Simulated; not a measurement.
# Si: 6 runs along one coordinate

System: Si (I-42m, 4 atoms in the cell).
Method: DFT PBE, scalar-relativistic, plane waves, PAW, PAW set soft_1, no spin polarisation.

The 6 runs differ only in the geometry, by an even scaling of the cell at fixed fractional positions. The structure derives from a Materials Project entry.

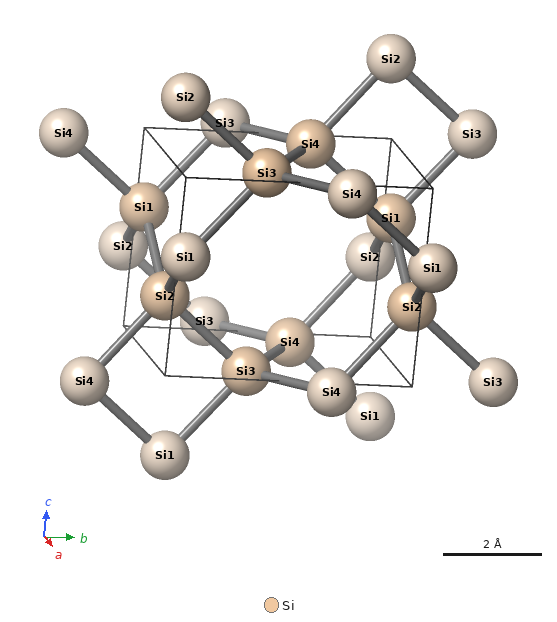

Figure 1. The structure of run 4 (ball-and-stick view of the reduced cell, seen slightly off an axis; neighbours outside the cell are drawn fainter; atoms are numbered from 1 in the order of the input).

**Input of run 4**
```yaml
crystal:
  lattice:
    - [-3.3733515583, 3.3733515583, 1.9464404495]
    - [3.3733515583, -3.3733515583, 1.9464404495]
    - [3.3733515583, 3.3733515583, -1.9464404495]
  atoms:
    - { symbol: Si, position: [0.1725496441, 0.1725496441, 0.3572210152] }
    - { symbol: Si, position: [0.8153286288, 0.8153286288, 0.6427789848] }
    - { symbol: Si, position: [0.1846713712, 0.8274503559, 0.0] }
    - { symbol: Si, position: [0.8274503559, 0.1846713712, 0.0] }
basis:
  ecutwfc: 420
kpoints:
  mp_grid: { grid: [10, 10, 10] }
hamiltonian:
  xc: pbe
  pseudopotentials: { kind: paw, paw: { folder: soft_1 } }
scf:
  occupations: { method: gaussian, width: 0.05 }
output:
  forces: true
  stress: true
  eigenvalues: true
```

Command:
```bash
dft run input.yaml --threads 1 --pin off --max-ram 2048MiB --backend cpu --events-out ev --progress --plain --runs-dir out
```

Run 2 differs from it as follows:
```diff
-    - [-3.3733515583, 3.3733515583, 1.9464404495]
-    - [3.3733515583, -3.3733515583, 1.9464404495]
-    - [3.3733515583, 3.3733515583, -1.9464404495]
+    - [-3.3178148769, 3.3178148769, 1.9143955111]
+    - [3.3178148769, -3.3178148769, 1.9143955111]
+    - [3.3178148769, 3.3178148769, -1.9143955111]
```

**Results, with one run withheld**

```tsv
run	volume per atom (Å³)	free energy per atom, from the lowest run given (meV)	pressure (GPa)	gap on the mesh (eV)
1	20.027	33.58	7.30	0.16
2	21.073	?	?	?
3	21.607	0.00	−0.02	0.40
4	22.150	3.41	−1.95	0.44
5	22.708	13.28	−3.68	0.44
6	23.268	28.86	−5.18	0.43
```

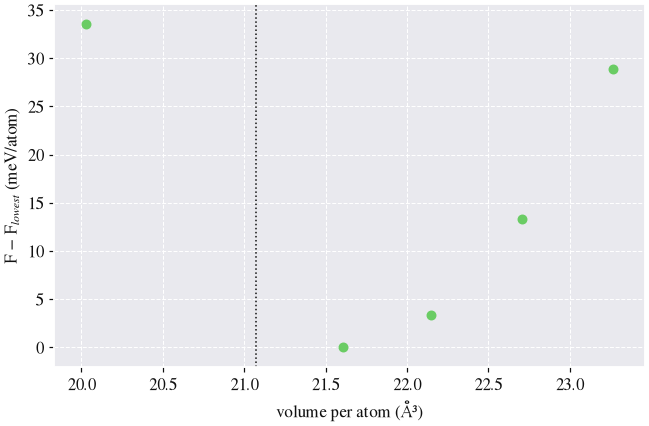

Figure 2. Free energy per atom of the runs given; the dotted line marks run 2.

Fit the runs given and predict run 2.

A cubic polynomial in V^(−2/3) (the Birch–Murnaghan form), fitted to the 5 runs given, misses them by under 0.01 meV per atom. With x = V^(−2/3) − 0.12774 Å⁻², it reads F = 1.0522 − 1772.5 x + 7.4554e+05 x² + 8.4811e+05 x³ (meV per atom). At run 2 it gives 3.46 meV per atom, and the run itself gives 3.45. The slope of the fit gives a pressure −dF/dV of 2.14 GPa there, and the run prints 2.14 GPa. The fit has its minimum at 21.602 Å³ per atom, where V d²F/dV² gives 82 GPa. Cell shape and fractional positions are held, so this is the stiffness under even scaling; the relaxed bulk modulus wasn't computed. The gap on the mesh lies between 0.16 eV (run 1) and 0.44 eV (run 4); run 2 has 0.33 eV. These are gaps of this functional on this mesh, which can miss the band edges; they aren't the measured gap.

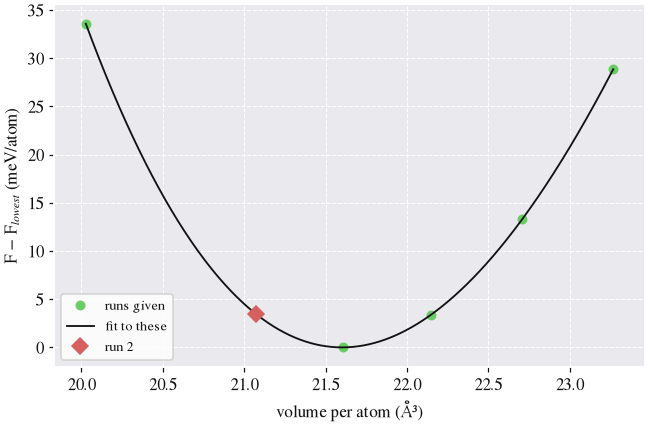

Figure 3. The fit and the withheld run.

**Output, shortened to warnings, some set-up lines, iterations and results (run 2)**
```
Basis set: ecut = 420 eV, 1655 PW (Γ), exchange–correlation on 72×72×72 points (8 copies of the dense FFT grid, shifted against one another)
Symmetry: 8 space group operations
k-points: 102 of 1000 (time reversal used)
Initial density: superposition of atomic densities (chi_scale 0.1, normalization cell)
[...]
SCF iter   1: F=—  HF=-2543.265685 eV  |F-HF|=—  |Δ(HF+E_count)|=         —  Δρ=4.55e-2  dr2=1.75e0  ethr=3.10e-3  ⟨swp⟩=7.2  Hψ=9809  notcnv=0
SCF iter   2: F=—  HF=-2542.875133 eV  |F-HF|=—  |Δ(HF+E_count)|=   3.91e-1  Δρ=1.96e-2  dr2=2.65e-1  ethr=3.10e-3  ⟨swp⟩=3.1  Hψ=3225  notcnv=0
SCF iter   3: F=—  HF=-2542.832136 eV  |F-HF|=—  |Δ(HF+E_count)|=   4.30e-2  Δρ=3.37e-3  dr2=1.64e-2  ethr=1.65e-3  ⟨swp⟩=3.0  Hψ=2253  notcnv=0
SCF iter   4: F=—  HF=-2542.827800 eV  |F-HF|=—  |Δ(HF+E_count)|=   4.34e-3  Δρ=7.42e-4  dr2=3.92e-4  ethr=1.02e-4  ⟨swp⟩=2.2  Hψ=2194  notcnv=0
SCF iter   5: F=—  HF=-2542.827869 eV  |F-HF|=—  |Δ(HF+E_count)|=   6.87e-5  Δρ=8.70e-5  dr2=3.96e-6  ethr=2.45e-6  ⟨swp⟩=2.5  Hψ=2035  notcnv=0
SCF iter   6: F=—  HF=-2542.827891 eV  |F-HF|=—  |Δ(HF+E_count)|=   2.21e-5  Δρ=1.00e-5  dr2=7.22e-8  ethr=6.25e-10  ⟨swp⟩=5.7  Hψ=7840  notcnv=0
SCF iter   7: F=-2542.827891 eV  HF=-2542.827891 eV  |F-HF|=2.16e-9  |Δ(HF+E_count)|=   1.28e-7  Δρ=1.38e-6  dr2=1.53e-9  ethr=4.51e-10  ⟨swp⟩=3.0  Hψ=4845  notcnv=0
SCF 1 converged in 7 iterations: F = -2542.827891 eV  dr2 = 1.53e-9
SCF converged after 7 iterations
Free energy (F): -2542.827891 eV
Harris-Foulkes:  -2542.827891 eV  (|F-HF|=2.16e-9)
Internal energy: -2542.827891 eV  (E = F + TS)
E sigma→0 (E₀):  -2542.827891 eV
Fermi energy:    6.060143 eV
--- Per-component energies (eV) ---
  E_band       = 10.722665
  E_kinetic    = 162.504576
  E_local      = -125.984230  (includes V_loc(G=0)·N_el)
  E_nonlocal   = 91.317652
  E_hartree    = 39.890539
  E_xc         = -225.542458
  E_vxc        = -190.561045  (∫ρ·V_xc dr)
  E_paw        = -2046.255027  (= ΣΔE_a)
  E_vpaw       = -6.335360  (= ΣTr[D̂ρ^β])
  E_aug_tail   = 0.000152  (compensation charges beyond the density's cutoff)
  E_ewald      = -438.759096
  E_smearing   = -0.000000  (= −TS)
  E_closure    = -0.000000  (closes the sum)
  Σ components = -2542.827891   (vs F -2542.827891, Δ=0.00e0)
--- Forces (eV/Å), atoms counted from 1 ---
  atom   1  Si     0.02220075     0.02220075     0.04661404
  atom   2  Si    -0.02220075    -0.02220075     0.04661404
  atom   3  Si    -0.02220075     0.02220075    -0.04661404
  atom   4  Si     0.02220075    -0.02220075    -0.04661404
  max |Σ_I F_I| component: 3.82e-17 eV/Å
--- Stress (GPa, compression-positive) ---
        2.097108       0.000000       0.000000
       -0.000000       2.097108      -0.000000
        0.000000      -0.000000       2.230103
  P = ⅓ Tr σ = 2.1414 GPa (21.414 kbar)
```

Run times: 6 timed runs behind this (PBE single point; inputs of 4 atoms) needed 8.3 to 14 s of wall time each (median 9.6 s), on one thread of Intel Xeon Platinum 8488C (Sapphire Rapids). The hosts were shared with other jobs. The program was a development build.
